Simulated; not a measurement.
# CH3+ (singlet): one geometry, many settings at distance C1–H4 = 1.504 Å

Aim: run CH3+ (singlet) at one geometry under a spread of methods and options, and see what each costs and gives.

Method: the settings change from run to run; program: unnamed code, Gaussian basis.

13 further runs of the same task are left out: 6 that didn't finish, 7 set aside as unsound or not needed.

## Step 1: The geometry

The geometry derives from a PBE0/def2-TZVP stationary point (not a proven minimum). One bond is set to the value named and the two fragments are kept rigid.

4 atoms, charge 1, spin multiplicity 1.

Atoms are counted from 1 here; the program's logs count them from 0.

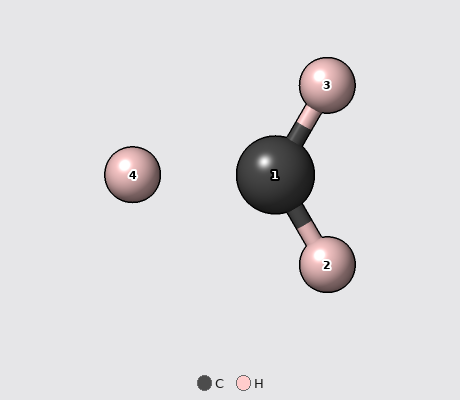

The structure; carbon dark grey, hydrogen pink; atoms are numbered from 1 in the order of the file.

Geometry (Å):

| atom | x (Å) | y (Å) | z (Å) |
| --- | --- | --- | --- |
| C1 | 0.01346 | 0.02402 | -0.00008 |
| H2 | 1.10662 | 0.03792 | -0.00031 |
| H3 | -0.54515 | 0.96377 | -0.00288 |
| H4 | -0.72192 | -1.28793 | 0.00410 |

## Step 2: CASCI(4,6)/def2-mTZVP

Input file in.yaml:

```yaml
crystal:
  periodic: [false, false, false]
  atoms:
    - {symbol: C, position_ang: [0.013465, 0.024022, -0.000076]}
    - {symbol: H, position_ang: [1.106617, 0.037919, -0.000310]}
    - {symbol: H, position_ang: [-0.545148, 0.963766, -0.002879]}
    - {symbol: H, position_ang: [-0.721916, -1.287929, 0.004100]}
basis:
  gaussian: {orbitals: def2-mTZVP}
total_charge: 1
correlation: {active_space: {window: {electrons: 4, orbitals: 6}, fixed_orbitals: true}}
```

Launch:

```console
> dft run in.yaml --threads 1 --pin off --events-out ev --progress --plain --max-ram 2393MiB
```

Log:

```text
Functional definition: HF
  name "HF"
  cite "Fock, Z. Phys. 61, 126 (1930) doi:10.1007/BF01340294"
  parent pbe
  exchange = exact_x
  correlation = 0
284 factors; integrals over basis functions are off by at most 1.1e-3 eV
mean field evaluation 1: about -1065.3819 eV, gradient 1.5e1 eV
mean field evaluation 2: about -1065.3785 eV, gradient 1.5e1 eV
mean field evaluation 4: about -1066.0326 eV, gradient 8.9e-1 eV
mean field evaluation 8: about -1066.0361 eV, gradient 1.6e-4 eV
mean field -1066.03612663 eV, -39.1761050685 hartree, gradient 8.8e-7 eV, S^2 0.000000; 0 other end points of the search recorded, 0 dependent functions left out
reference -1066.03612663 eV, -39.1761050685 hartree; 4, 4 occupied and 24, 24 virtual orbitals, 284 factors
state -1066.37858943 eV, -39.1886903441 hartree
Total energy: -1066.37858943 eV, -39.1886903441 hartree
```

Run time: 0.09 s. Hardware: 1 thread of Intel Xeon Platinum 8488C, shared host.

From the report: 65 determinants; active occupations 2.00, 1.98, 0.02, 0.00, 0.00, 0.00.

## Step 3: CCSD(T) on UHF/6-31G*

in.yaml: that of step 2 with these lines changed.

```diff
@@ -8,4 +8,7 @@
 basis:
-  gaussian: {orbitals: def2-mTZVP}
+  gaussian: {orbitals: "6-31G*"}
 total_charge: 1
-correlation: {active_space: {window: {electrons: 4, orbitals: 6}, fixed_orbitals: true}}
+magnetization: {spin_polarized: true, initial_magnetization: 0}
+correlation: {method: ccsd_t, electrons: outside_noble_gas, diis_vectors: 4}
+scf: {lower_state_search: off}
+output: {forces: true}
```

The command is unchanged.

Log:

```text
Functional definition: HF
  name "HF"
  cite "Fock, Z. Phys. 61, 126 (1930) doi:10.1007/BF01340294"
  parent pbe
  exchange = exact_x
  correlation = 0
these checks for a lower state are left out or cut short: starts, cluster_reference, orbital_swaps, neighbouring_geometries, increment
238 factors; integrals over basis functions are off by at most 1.0e-3 eV
mean field evaluation 1: about -1065.3311 eV, gradient 8.4e0 eV
mean field evaluation 2: about -1065.3301 eV, gradient 8.4e0 eV
mean field evaluation 4: about -1065.7414 eV, gradient 5.5e-1 eV
mean field evaluation 8: about -1065.7438 eV, gradient 4.7e-7 eV
mean field -1065.74380079 eV, -39.1653622920 hartree, gradient 2.4e-6 eV, S^2 0.000000; 0 other end points of the search recorded, 0 dependent functions left out
1 core orbitals not correlated: weight in the atoms' cores, before any rotation towards them, 1.000 or more for the frozen orbitals, at most 0.000 for the correlated occupied ones
reference -1065.74380079 eV, -39.1653622920 hartree; 3, 3 occupied and 17, 17 virtual orbitals, 238 factors
second order -2.77702625 eV of doubles, -0.00000000 eV of singles
cycle   1  -3.22908566 eV  change   -4.5e-1 eV  update   4.8e-2
cycle   2  -3.41324057 eV  change   -1.8e-1 eV  update   1.8e-2
cycle   3  -3.42508795 eV  change   -1.2e-2 eV  update   3.9e-3
cycle   4  -3.42520314 eV  change   -1.2e-4 eV  update   8.9e-4
cycle   5  -3.42519761 eV  change    5.5e-6 eV  update   2.5e-4
cycle   6  -3.42525762 eV  change   -6.0e-5 eV  update   6.3e-5
cycle   7  -3.42527800 eV  change   -2.0e-5 eV  update   2.2e-5
cycle   8  -3.42527272 eV  change    5.3e-6 eV  update   6.2e-6
cycle   9  -3.42526701 eV  change    5.7e-6 eV  update   2.1e-6
cycle  10  -3.42526538 eV  change    1.6e-6 eV  update   5.9e-7
perturbative correction -0.06036618 eV, -0.0022184162 hartree
the calculation of the forces begins
Total energy: -1069.22943235 eV, -39.2934568891 hartree
Atom 0 at     0.013465     0.024022    -0.000076 Å, force    -2.238566    -3.993698     0.012714 eV/Å
Atom 1 at     1.106617     0.037919    -0.000310 Å, force     0.055986    -0.186999     0.000567 eV/Å
Atom 2 at    -0.545148     0.963766    -0.002879 Å, force    -0.188734    -0.049829     0.000187 eV/Å
Atom 3 at    -0.721916    -1.287929     0.004100 Å, force     2.371314     4.230525    -0.013468 eV/Å
Dipole moment:    -0.031868    -0.056854     0.000181 e Å
Checks for a lower state left out: starts, cluster_reference, orbital_swaps, neighbouring_geometries, increment
```

Wall time 0.33 s (1 thread of Intel Xeon Platinum 8488C, shared host).

From the report: ⟨S²⟩ of the determinant 0.000 (pure singlet: 0.00); correlation -3.4856 eV; T1 0.008; largest double amplitude 0.11.

## Step 4: MP2 on UHF/def2-SVPD

in.yaml: that of step 3 with these lines changed.

```diff
@@ -8,7 +8,6 @@
 basis:
-  gaussian: {orbitals: "6-31G*"}
+  gaussian: {orbitals: def2-SVPD}
 total_charge: 1
 magnetization: {spin_polarized: true, initial_magnetization: 0}
-correlation: {method: ccsd_t, electrons: outside_noble_gas, diis_vectors: 4}
-scf: {lower_state_search: off}
+correlation: {method: mp2, electrons: outside_noble_gas}
 output: {forces: true}
```

Launched as before.

Log:

```text
Functional definition: HF
  name "HF"
  cite "Fock, Z. Phys. 61, 126 (1930) doi:10.1007/BF01340294"
  parent pbe
  exchange = exact_x
  correlation = 0
441 factors; integrals over basis functions are off by at most 1.1e-3 eV
mean field evaluation 1: about -1064.5519 eV, gradient 8.9e0 eV
mean field evaluation 2: about -1064.5511 eV, gradient 8.9e0 eV
mean field evaluation 4: about -1065.0753 eV, gradient 5.8e-1 eV
mean field evaluation 8: about -1065.0785 eV, gradient 3.5e-5 eV
mean field -1065.07854154 eV, -39.1409144653 hartree, gradient 1.3e-6 eV, S^2 0.000000; 0 other end points of the search recorded, 0 dependent functions left out
1 core orbitals not correlated: weight in the atoms' cores, before any rotation towards them, 1.000 or more for the frozen orbitals, at most 0.000 for the correlated occupied ones
reference -1065.07854154 eV, -39.1409144653 hartree; 3, 3 occupied and 40, 40 virtual orbitals, 441 factors
second order -3.15239589 eV of doubles, -0.00000000 eV of singles
the calculation of the forces begins
Total energy: -1068.23093743 eV, -39.2567628775 hartree
Atom 0 at     0.013465     0.024022    -0.000076 Å, force    -2.542180    -4.535358     0.014438 eV/Å
Atom 1 at     1.106617     0.037919    -0.000310 Å, force     0.212964    -0.145474     0.000412 eV/Å
Atom 2 at    -0.545148     0.963766    -0.002879 Å, force    -0.235231     0.105748    -0.000285 eV/Å
Atom 3 at    -0.721916    -1.287929     0.004100 Å, force     2.564448     4.575084    -0.014565 eV/Å
Dipole moment:    -0.045373    -0.080947     0.000258 e Å
```

Run time: 0.27 s. Hardware: 1 thread of Intel Xeon Platinum 8488C, shared host.

From the report: ⟨S²⟩ of the determinant 0.000 (pure singlet: 0.00).

## Step 5: CCSD/6-31++G**

in.yaml: that of step 4 with these lines changed.

```diff
@@ -8,6 +8,8 @@
 basis:
-  gaussian: {orbitals: def2-SVPD}
+  gaussian: {orbitals: "6-31++G**"}
 total_charge: 1
 magnetization: {spin_polarized: true, initial_magnetization: 0}
-correlation: {method: mp2, electrons: outside_noble_gas}
+hamiltonian: {xc: {name: r2SCAN}, pseudopotentials: {relativity: scalar}}
+correlation: {method: ccsd, electrons: outside_noble_gas, diis_vectors: 4}
+scf: {lower_state_search: light}
 output: {forces: true}
```

Same command.

Log:

```text
Functional definition: r2SCAN
  name "r2SCAN"
  cite "Furness, Kaplan, Ning, Perdew & Sun, J. Phys. Chem. Lett. 11, 8208 (2020) doi:10.1021/acs.jpclett.0c02405"
  cite "Furness, Kaplan, Ning, Perdew & Sun, J. Phys. Chem. Lett. 11, 9248 (2020) doi:10.1021/acs.jpclett.0c03077"
  parent r2scan
  parameter k0 = 0.174
  parameter k1 = 0.065
  parameter a1 = 4.9479
  exchange = r2scan_x(k0 = k0, k1 = k1, a1 = a1)
  correlation = r2scan_c
344 factors; integrals over basis functions are off by at most 1.4e-3 eV
mean field evaluation 1: about -1067.8929 eV, gradient 2.7e1 eV
mean field evaluation 2: about -1067.8905 eV, gradient 2.7e1 eV
mean field evaluation 4: about -1072.2438 eV, gradient 1.8e0 eV
mean field evaluation 8: about -1072.2754 eV, gradient 1.4e-2 eV
mean field -1072.27538155 eV, -39.4053934575 hartree, gradient 5.8e-6 eV, S^2 0.000000; 0 other end points of the search recorded, 0 dependent functions left out
1 core orbitals not correlated: weight in the atoms' cores, before any rotation towards them, 1.000 or more for the frozen orbitals, at most 0.000 for the correlated occupied ones
reference -1066.21749823 eV, -39.1827703518 hartree; 3, 3 occupied and 33, 33 virtual orbitals, 344 factors
second order -3.20716244 eV of doubles, -0.08129990 eV of singles
cycle   1  -3.70647292 eV  change   -4.2e-1 eV  update   4.4e-2
cycle   2  -3.87358412 eV  change   -1.7e-1 eV  update   1.7e-2
cycle   3  -3.88146357 eV  change   -7.9e-3 eV  update   3.5e-3
cycle   4  -3.88186440 eV  change   -4.0e-4 eV  update   8.9e-4
cycle   5  -3.88172892 eV  change    1.4e-4 eV  update   2.9e-4
cycle   6  -3.88178638 eV  change   -5.7e-5 eV  update   6.4e-5
cycle   7  -3.88181009 eV  change   -2.4e-5 eV  update   2.0e-5
cycle   8  -3.88180530 eV  change    4.8e-6 eV  update   5.9e-6
cycle   9  -3.88180188 eV  change    3.4e-6 eV  update   1.9e-6
cycle  10  -3.88180055 eV  change    1.3e-6 eV  update   5.9e-7
the calculation of the forces begins
mean field evaluation 16: about -1066.2175 eV, gradient 6.5e0 eV
Total energy: -1070.09929878 eV, -39.3254238907 hartree
Relativity: scalar
Atom 0 at     0.013465     0.024022    -0.000076 Å, force    -2.260952    -4.033635     0.012841 eV/Å
Atom 1 at     1.106617     0.037919    -0.000310 Å, force    -0.159962    -0.184966     0.000599 eV/Å
Atom 2 at    -0.545148     0.963766    -0.002879 Å, force    -0.074306    -0.232978     0.000732 eV/Å
Atom 3 at    -0.721916    -1.287929     0.004100 Å, force     2.495220     4.451579    -0.014171 eV/Å
Dipole moment:    -0.035406    -0.063166     0.000201 e Å
```

Wall time 1.8 s (1 thread of Intel Xeon Platinum 8488C, shared host).

From the report: ⟨S²⟩ of the determinant 0.000 (pure singlet: 0.00); correlation -3.8818 eV; T1 0.008; largest double amplitude 0.06. The orbitals are Kohn-Sham ones, so correlation energy and T1 don't compare with those on Hartree-Fock orbitals.

## Step 6: MP2 on RHF/cc-pVDZ

Input file in.yaml:

```yaml
crystal:
  periodic: [false, false, false]
  atoms:
    - {symbol: C, position_ang: [0.013465, 0.024022, -0.000076]}
    - {symbol: H, position_ang: [1.106617, 0.037919, -0.000310]}
    - {symbol: H, position_ang: [-0.545148, 0.963766, -0.002879]}
    - {symbol: H, position_ang: [-0.721916, -1.287929, 0.004100]}
basis:
  gaussian: {orbitals: cc-pVDZ}
total_charge: 1
magnetization: {spin_polarized: false}
correlation: {method: mp2, electrons: valence}
output: {forces: true}
```

The command is unchanged.

Log:

```text
Functional definition: HF
  name "HF"
  cite "Fock, Z. Phys. 61, 126 (1930) doi:10.1007/BF01340294"
  parent pbe
  exchange = exact_x
  correlation = 0
261 factors; integrals over basis functions are off by at most 1.5e-3 eV
mean field evaluation 1: about -1065.4677 eV, gradient 1.2e1 eV
mean field evaluation 2: about -1065.4669 eV, gradient 1.2e1 eV
mean field evaluation 4: about -1065.9727 eV, gradient 7.9e-1 eV
mean field evaluation 8: about -1065.9756 eV, gradient 9.1e-7 eV
mean field -1065.97555042 eV, -39.1738789339 hartree, gradient 1.3e-6 eV, S^2 0.000000; 0 other end points of the search recorded, 0 dependent functions left out
1 core orbitals not correlated: weight in the atoms' cores, before any rotation towards them, 1.000 or more for the frozen orbitals, at most 0.000 for the correlated occupied ones
reference -1065.97555042 eV, -39.1738789339 hartree; 3, 3 occupied and 25, 25 virtual orbitals, 261 factors
second order -3.05671193 eV of doubles, -0.00000000 eV of singles
the calculation of the forces begins
Total energy: -1069.03226236 eV, -39.2862110256 hartree
Atom 0 at     0.013465     0.024022    -0.000076 Å, force    -2.631025    -4.693861     0.014943 eV/Å
Atom 1 at     1.106617     0.037919    -0.000310 Å, force     0.381207    -0.137164     0.000357 eV/Å
Atom 2 at    -0.545148     0.963766    -0.002879 Å, force    -0.315941     0.253602    -0.000727 eV/Å
Atom 3 at    -0.721916    -1.287929     0.004100 Å, force     2.565758     4.577423    -0.014572 eV/Å
Dipole moment:    -0.046497    -0.082952     0.000264 e Å
```

Run time: 0.12 s. Hardware: 1 thread of Intel Xeon Platinum 8488C, shared host.

(Part 1 of 2 ends here.)
